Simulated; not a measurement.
# Na2S: valence-band photoemission, part 2 of 3

Wanted: projected DOS of Na2S, weighted into photoemission and X-ray emission spectra, at several levels of theory.

unnamed code; DFT, PBE, plane-wave PAW, default files, scalar-relativistic (the session's first sound run).

So far. Step 2 (The base run): At this level the gap is 2.48 eV on the path. Step 3 (With r²SCAN): At this level the gap is 3.03 eV on the path.

The database entry behind the starting cell differs from later determinations by our own check (about 0.15 % long), so it need not match the best structure at ambient conditions.

## Step 4: A hybrid functional

This step: DFT, PBE0, plane-wave PAW, default files, scalar-relativistic (unnamed code).

Exact exchange corrects much of the semilocal gap error, at a far higher cost.

The input, input.yaml:

```yaml
crystal:
  lattice:
    - [0.0, 3.2735, 3.2735]
    - [3.2735, 0.0, 3.2735]
    - [3.2735, 3.2735, 0.0]
  atoms:
    - { symbol: S, position: [0.0, 0.0, 0.0] }
    - { symbol: Na, position: [0.75, 0.75, 0.75] }
    - { symbol: Na, position: [0.25, 0.25, 0.25] }
kpoints:
  mp_grid: { grid: [6, 6, 6] }
scf:
  occupations: { method: fermi_dirac, width: 0.02 }
  n_extra_bands: 10
hamiltonian:
  xc: pbe0
  pseudopotentials: { kind: paw }
output:
  forces: true
  dos:
    projected: true
    de: 0.05
    e_range: [-28, 12]
    method: { smearing: { sigma: 0.15, scheme: gaussian } }
```

On the command line:

```
$ dft run input.yaml --threads 2 --pin off --max-ram 4096MiB --backend cpu --events-out ev --progress --plain --runs-dir out
```

Numbers of over 12 decimals in the logs are rounded to 6 here.

The log of the run:

```text
[...]
Crystal: 3 atoms, lattice volume = 70.156 Å³
Basis set: ecut = 420 eV, 1363 PW (Γ), exchange–correlation on 64×64×64 points (8 copies of the dense FFT grid, shifted against one another)
Bands: 22, of which v1, the nominal top of the filled ones, is band 12 counted from 1 (11 counted from 0)
Symmetry: 48 space group operations
[...]
k-points: 16 of 216
[...]
SCF iter   1: F=—  HF=-3878.140901 eV  |F-HF|=—  |Δ(HF+E_count)|=         —  Δρ=1.14e-3  dr2=2.03e-3  ethr=1.77e-3  ⟨swp⟩=9.2  Hψ=1741  notcnv=0
[...]
SCF iter   2: F=-3878.140461 eV  HF=-3878.140539 eV  |F-HF|=7.82e-5  |Δ(HF+E_count)|=   3.62e-4  Δρ=3.56e-4  dr2=1.20e-4  ethr=5.02e-7  ⟨swp⟩=2.2  Hψ=1476  notcnv=0  defer=4
SCF 1 stopped early in 2 iterations: F = -3878.140461 eV  dr2 = 1.20e-4
[...]
Frozen-core exchange: fock
SCF iter   1: F=—  HF=-3879.623605 eV  |F-HF|=—  |Δ(HF+E_count)|=         —  Δρ=5.01e-3  dr2=1.08e-2  ethr=5.01e-6  ⟨swp⟩=6.5  Hψ=1577  notcnv=0
[...]
SCF iter   6: F=-3879.622087 eV  HF=-3879.622092 eV  |F-HF|=5.10e-6  |Δ(HF+E_count)|=   1.85e-6  Δρ=2.31e-5  dr2=1.84e-6  ethr=3.66e-8  ⟨swp⟩=3.1  Hψ=628  notcnv=0
SCF 2 stopped early in 6 iterations: F = -3879.622087 eV  dr2 = 1.84e-6
hybrid outer 1: dexx = +4.965e-3 eV, tail = 1.43e-5 eV
Frozen-core exchange: fock
SCF iter   1: F=—  HF=-3879.621988 eV  |F-HF|=—  |Δ(HF+E_count)|=         —  Δρ=5.57e-5  dr2=1.39e-6  ethr=2.98e-7  ⟨swp⟩=4.9  Hψ=961  notcnv=0
[...]
SCF iter   2: F=-3879.621988 eV  HF=-3879.621988 eV  |F-HF|=2.37e-9  |Δ(HF+E_count)|=   5.32e-7  Δρ=6.36e-6  dr2=5.12e-8  ethr=4.29e-9  ⟨swp⟩=3.0  Hψ=714  notcnv=0
SCF 3 converged in 2 iterations: F = -3879.621988 eV  dr2 = 5.12e-8
  Residual-converged pass: ⟨swp⟩=3.0  Hψ=653  notcnv=0  max |occ|·‖R‖ = 6.3e-6 eV (tolerance 6.7e-6 eV)  dr2=5.11e-8  dr2_onsite=6.97e-9  max |Δocc| = 0.0e0
hybrid outer 2: dexx = +1.957e-7 eV, tail = 1.20e-7 eV, Δε = 2.59e-3 eV (about 3.37e-4 eV left of the loop's levels)
hybrid SCF converged: 2 outer / 8 inner (+2 warm-up), last move |dexx| = 1.96e-7 eV, tail = 1.20e-7 eV
Stability not checked: this state was not tested for a lower state beside it, because the functional holds exact exchange (a hybrid, or Hartree-Fock), whose exchange loop this test does not read (fock_operator; see scf.lower_state_search)
Free energy (F): -3879.621988 eV
Frozen-core exchange: fock
[...]
Internal energy: -3879.621988 eV  (E = F + TS)
E sigma→0 (E₀):  -3879.621988 eV
Fermi energy:    3.000881 eV
[...]
--- Band table (eV; the first three rows and the last of 16) ---
  k-point 0: bands = [... 8 lower, -10.3178, 0.9160, 0.9160, 0.9160, 5.0496, 10.5585, 10.5585, 10.5585, ... 6 higher]
  k-point 1: bands = [... 8 lower, -10.2532, 0.3130, 0.8752, 0.8752, 5.8333, 10.1858, 10.6539, 10.6539, ... 6 higher]
  k-point 2: bands = [... 8 lower, -10.1190, -0.5372, 0.7978, 0.7978, 7.0197, 9.5180, 10.1603, 10.1603, ... 6 higher]
  k-point 15: bands = [... 8 lower, -9.9642, -0.4494, 0.0844, 0.3041, 7.0538, 9.4414, 10.6444, 10.7607, ... 6 higher]
```

Run time: 11 s. Hardware: 2 threads of Arm Neoverse V2, shared host; peak memory 1.6 GiB; 21 s of CPU time.

Numbers from this step:

```yaml
free_energy: -3879.6220 eV
fermi_energy: 3.001 eV
gap_on_the_k_mesh: 4.134 eV
share_of_occupied_states_in_no_projected_shell: 0.0044 of the occupied states in the window
```

The DOS has structure finer than the step of the table below, so its rows give means over 2.5 eV, whole bins alone (the curve runs from -25.9 to 14.0 eV). Peaks (eV: height): total -24.49: 41.1, -10.99: 5.79, -0.29: 6.02; S 3p -1.39: 3.11, -0.29: 5.85; S 3s -10.99: 5.14; Na 3s -1.39: 0.782, 6.91: 1.01, 8.21: 1.66, 9.31: 1.35; Na 3p* 9.31: 2.44, 10.81: 2.20, 11.71: 2.36, 13.21: 2.14.

* holds the states left over by the projection beside any projected weight of its own. DOS against E, zero at the valence-band maximum; means over each step; values in states/eV/cell:

```csv
E (eV),total,S 3p,S 3s,Na 3s,Na 3p*,Na 2p
-15.0,0,0,0,0,0,0
-12.5,0.0278,0,0.0218,0.00594,8.5e-5,0
-10.0,0.772,9.2e-5,0.687,0.0812,0.00401,0
-7.5,0,0,0,0,0,0
-5.0,0,0,0,0,0,0
-2.5,0.584,0.454,0.00510,0.120,0.00467,0
0.0,1.82,1.70,0.00607,0.0740,0.0331,0
2.5,0,0,0,2.9e-6,0,0
5.0,0.368,0.0391,0.0370,0.154,0.138,0
7.5,1.19,0.0770,0.0327,0.611,0.467,0
10.0,1.97,0.0776,0.00462,0.405,1.48,0
12.5,1.50,0.00974,0.00126,0.0238,1.46,0
```

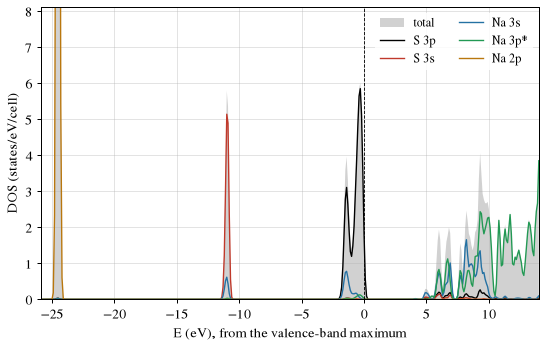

DOS, plotted against E. The peaks of deep states run off the scale.

Side by side:

```csv
quantity,this run,base run,difference
gap on the k-mesh (eV),4.1336,2.4786,1.65
```

One result that differs is the gap on the k-mesh, 4.13 eV against 2.48 eV.

## Step 5: Another set of PAW files

This step: DFT, PBE, plane-wave PAW, JTH files, scalar-relativistic (unnamed code).

Other PAW files test how much hangs on the potentials.

input.yaml, the sections that differ from step 4:

```yaml
kpoints:
  mp_grid: { grid: [8, 8, 8] }
  band_path:
    path:
      - [[0.0, 0.0, 0.0], [0.5, 0.0, 0.5], [0.625, 0.25, 0.625]]
      - [[0.375, 0.375, 0.75], [0.0, 0.0, 0.0], [0.5, 0.5, 0.5], [0.5, 0.25, 0.75], [0.5, 0.0, 0.5]]
    npoints: 15
hamiltonian:
  xc: pbe
  pseudopotentials: { kind: paw, source: jth }
output:
  forces: true
  stress: true
  dos:
    projected: true
    de: 0.05
    e_range: [-28, 12]
    nscf_kmesh: { grid: [12, 12, 12] }
  fatbands: true
# crystal, scf: as in step 4
```

The log of the run:

```text
Warning: <dir> the checks of this S dataset prove no rule for summing its radial tables, as where they were carried onto another mesh than they were made on, and Gregory's rule is taken, under which a leading mesh point left out moves its sums only by what lay on the interval it spanned. That does not make them correct, and they differ from Quantum ESPRESSO's on this file; a re-export a fraction of a mesh step off can move them. hamiltonian.pseudopotentials.radial_quadrature: simpson_from_first_knot sums it by `pw.x`'s rule; on a PAW file no value gives `pw.x`'s numbers. What more to know: hamiltonian.pseudopotentials.radial_quadrature, in the input reference
Warning: <dir> the checks of this Na dataset prove no rule for summing its radial tables, as where they were carried onto another mesh than they were made on, and Gregory's rule is taken, under which a leading mesh point left out moves its sums only by what lay on the interval it spanned. That does not make them correct, and they differ from Quantum ESPRESSO's on this file; a re-export a fraction of a mesh step off can move them. hamiltonian.pseudopotentials.radial_quadrature: simpson_from_first_knot sums it by `pw.x`'s rule; on a PAW file no value gives `pw.x`'s numbers. What more to know: hamiltonian.pseudopotentials.radial_quadrature, in the input reference
[...]
Crystal: 3 atoms, lattice volume = 70.156 Å³
Basis set: ecut = 1440 eV, 8657 PW (Γ), exchange–correlation on 120×120×120 points (8 copies of the dense FFT grid, shifted against one another)
Bands: 22, of which v1, the nominal top of the filled ones, is band 12 counted from 1 (11 counted from 0)
Symmetry: 48 space group operations
[...]
k-points: 29 of 512
[...]
SCF iter   1: F=—  HF=-3878.525046 eV  |F-HF|=—  |Δ(HF+E_count)|=         —  Δρ=5.18e-2  dr2=1.20e0  ethr=3.10e-3  ⟨swp⟩=9.1  Hψ=5102  notcnv=0  defer=4
[...]
SCF iter   7: F=-3878.020525 eV  HF=-3878.020525 eV  |F-HF|=3.23e-8  |Δ(HF+E_count)|=   3.80e-7  Δρ=6.98e-6  dr2=7.87e-8  ethr=4.17e-10  ⟨swp⟩=12.9  Hψ=4857  notcnv=0
SCF 1 converged in 7 iterations: F = -3878.020525 eV  dr2 = 7.87e-8
[...]
SCF converged after 7 iterations
Free energy (F): -3878.020525 eV
[...]
Internal energy: -3878.020525 eV  (E = F + TS)
E sigma→0 (E₀):  -3878.020525 eV
Fermi energy:    3.346888 eV
[...]
--- Stress (GPa, compression-positive) ---
        0.494380       0.000000      -0.000000
       -0.000000       0.494380      -0.000000
        0.000000       0.000000       0.494380
  P = ⅓ Tr σ = 0.4944 GPa (4.944 kbar)
--- Band table (eV; the first three rows and the last of 29) ---
  k-point 0: bands = [... 8 lower, -8.0545, 2.0908, 2.0908, 2.0908, 4.5487, 9.7914, 9.7914, 9.7914, ... 6 higher]
  k-point 1: bands = [... 8 lower, -8.0204, 1.7171, 2.0697, 2.0697, 5.0259, 9.5671, 9.8892, 9.8892, ... 6 higher]
  k-point 2: bands = [... 8 lower, -7.9364, 1.0856, 2.0205, 2.0205, 5.9017, 9.1077, 9.7361, 9.7361, ... 6 higher]
  k-point 28: bands = [... 8 lower, -7.7357, 1.0679, 1.0679, 1.5016, 6.9060, 9.2962, 9.2962, 9.3437, ... 6 higher]
```

Run time: 25 s. Hardware: 2 threads; peak memory 0.75 GiB; 49 s of CPU time.

Numbers from this step:

```yaml
free_energy: -3878.0205 eV
fermi_energy: 3.347 eV
pressure: 0.4944 GPa
gap_on_the_k_mesh: 2.458 eV
share_of_occupied_states_in_no_projected_shell: 0.0018 of the occupied states in the window
gap_on_the_path: 2.458 eV
least_direct_gap_on_the_path: 2.458 eV
```

Electronic bands along the path, in eV, zero at the valence-band maximum; v1 is the highest filled band, c1 the lowest empty one:

```csv
point,v4,v3,v2,v1,c1,c2
Γ,-10.14,0.00,0.00,0.00,2.46,7.70
X,-9.83,-1.47,-0.47,-0.47,3.84,6.00
U,-9.83,-1.23,-0.94,-0.36,4.54,6.41
jump to K,-9.83,-1.23,-0.94,-0.36,4.54,6.41
Γ,-10.14,0.00,0.00,0.00,2.46,7.70
L,-9.90,-1.65,-0.14,-0.14,4.76,6.44
W,-9.83,-1.02,-1.02,-0.59,4.82,7.21
X,-9.83,-1.47,-0.47,-0.47,3.84,6.00
```

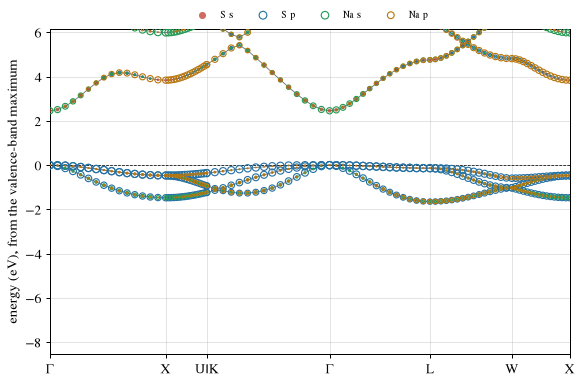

Electronic bands along the path; dots are coloured as in the legend, and their area grows with the weight.

Maxima picked by a test of local sharpness, so broad peaks and shoulders can be missing; peaks within 0.45 eV of a curve's cut are left out. Valence peaks, by row:

```csv
photon energy (eV),binding energy (eV),height (% of the maximum within 13 eV),main shell,its share (%)
21.2,0.3367,100,S 3p,99.61
60,22.24,1399,Na 2p,99.98
60,9.887,48,S 3s,92.73
60,0.3367,100,S 3p,97.84
100,22.24,1183,Na 2p,99.97
100,9.887,37.75,S 3s,92.98
100,0.3367,100,S 3p,98.46
1487,22.24,197.1,Na 2p,99.85
1487,9.887,100,S 3s,99.12
1487,0.3367,62.89,S 3p,97.69
8048,22.24,23.47,Na 2p,99.23
8048,9.887,100,S 3s,99.64
8048,0.3867,12.71,S 3p,89.97
```

Spectra as before, but with a recipe of its own (widths, and in some runs the light), which changes peak heights and what is resolved: Gaussian 0.6 eV, Lorentzian 0.2 eV plus 0.03 times the binding energy, unpolarised light, analyser at 90°, Fermi edge at 77 K; some photon energies differ too.

The two runs compared:

```csv
quantity,this run,base run,difference
gap on the path (eV),2.458,2.4786,-0.0206
least direct gap on the path (eV),2.458,2.4786,-0.0206
gap on the k-mesh (eV),2.4580,2.4786,-0.0206
```

The gap on the path, least direct gap on the path and gap on the k-mesh move by 0.02 eV at most against the base run, so this change doesn't matter for them.

## Step 6: Other settings

This step: DFT, PBE, plane-wave PAW, default files, scalar-relativistic; changed: scf.occupations.method = "methfessel_paxton", scf.occupations.width = 0.3 (unnamed code).

Other settings are tried.

The input, input.yaml:

```yaml
crystal:
  lattice:
    - [0.0, 3.2735, 3.2735]
    - [3.2735, 0.0, 3.2735]
    - [3.2735, 3.2735, 0.0]
  atoms:
    - { symbol: S, position: [0.0, 0.0, 0.0] }
    - { symbol: Na, position: [0.75, 0.75, 0.75] }
    - { symbol: Na, position: [0.25, 0.25, 0.25] }
kpoints:
  mp_grid: { grid: [8, 8, 8] }
scf:
  occupations: { method: methfessel_paxton, width: 0.3 }
  n_extra_bands: 10
hamiltonian:
  xc: pbe
  pseudopotentials: { kind: paw }
output:
  forces: true
  stress: true
  dos:
    projected: true
    de: 0.05
    e_range: [-28, 12]
    nscf_kmesh: { grid: [12, 12, 12] }
```

The log of the run:

```text
[...]
Crystal: 3 atoms, lattice volume = 70.156 Å³
Basis set: ecut = 420 eV, 1363 PW (Γ), exchange–correlation on 64×64×64 points (8 copies of the dense FFT grid, shifted against one another)
Bands: 22, of which v1, the nominal top of the filled ones, is band 12 counted from 1 (11 counted from 0)
Symmetry: 48 space group operations
[...]
k-points: 29 of 512
[...]
SCF iter   1: F=—  HF=-3878.143136 eV  |F-HF|=—  |Δ(HF+E_count)|=         —  Δρ=4.41e-4  dr2=2.58e-4  ethr=1.77e-3  ⟨swp⟩=5.0  Hψ=2801  notcnv=0
[...]
SCF iter   7: F=-3878.142388 eV  HF=-3878.142388 eV  |F-HF|=4.32e-8  |Δ(HF+E_count)|=   1.34e-7  S|Δr|=    0.00e0  Δρ=6.74e-6  dr2=5.43e-8  ethr=4.17e-10  ⟨swp⟩=6.0  Hψ=2540  notcnv=0
SCF 1 converged in 7 iterations: F = -3878.142388 eV  dr2 = 5.43e-8
[...]
SCF converged after 7 iterations
[...]
Free energy (F): -3878.142388 eV
[...]
Internal energy: -3878.142388 eV  (E = F + TS)
E sigma→0 (E₀):  -3878.142388 eV
Fermi energy:    3.319820 eV
Step filling:    the computed levels leave a gap of 2.4787 eV = 8.3 smearing widths at the electron count; against every level under it full and every level over it empty, smearing changes F+E_penalty+E_count by +6.20e-8 meV and its σ→0 estimate by -4.96e-7 meV
[...]
--- Stress (GPa, compression-positive) ---
        0.276732       0.000000       0.000000
       -0.000000       0.276732      -0.000000
        0.000000       0.000000       0.276732
  P = ⅓ Tr σ = 0.2767 GPa (2.767 kbar)
--- Band table (eV; the first three rows and the last of 29) ---
  k-point 0: bands = [... 8 lower, -8.1175, 2.0170, 2.0170, 2.0170, 4.4957, 9.7300, 9.7300, 9.7300, ... 6 higher]
  k-point 1: bands = [... 8 lower, -8.0836, 1.6470, 1.9966, 1.9966, 4.9711, 9.5066, 9.8241, 9.8241, ... 6 higher]
  k-point 2: bands = [... 8 lower, -8.0000, 1.0204, 1.9489, 1.9489, 5.8462, 9.0467, 9.6533, 9.6533, ... 6 higher]
  k-point 28: bands = [... 8 lower, -7.8003, 1.0041, 1.0041, 1.4388, 6.8250, 9.2161, 9.2161, 9.2825, ... 6 higher]
```

It took 2.6 s on 2 threads; peak memory 0.31 GiB.

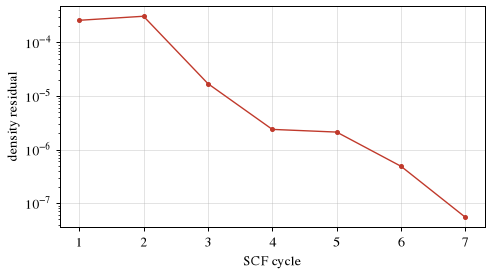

Residual by cycle in this run.

The run finished with changed settings (scf.occupations.method = "methfessel_paxton" and scf.occupations.width = 0.3); it serves as a test.

Side by side:

```csv
quantity,this run,sound run,difference
free energy (eV),-3878.1,-3878.1,1.1e-8
energy at zero smearing (eV),-3878.1,-3878.1,1.0e-8
Fermi energy (eV),3.3198,3.2839,0.0359
pressure (GPa),0.27673,0.27676,-2.8e-5
```

(Continued in part 3 of 3.)

[Logs are printed without paths, hosts, clocks, repeated set-up lines and the standing remarks that a program may print on its own settings, such as how far it seeks lower states.]

[Hosts, paths, dates, database ids (printed as entryN), source tags and the programs' standing remarks are cut or masked in the printed files.]

[Maps of the electrostatic potential energy from the unnamed code leave out the sawtooth potential of an applied field or a dipole correction, so their vacuum need not be flat; work functions include it.]

[Peak lists hold at most the 14 tallest peaks of each spectrum; further lines can be left out.]
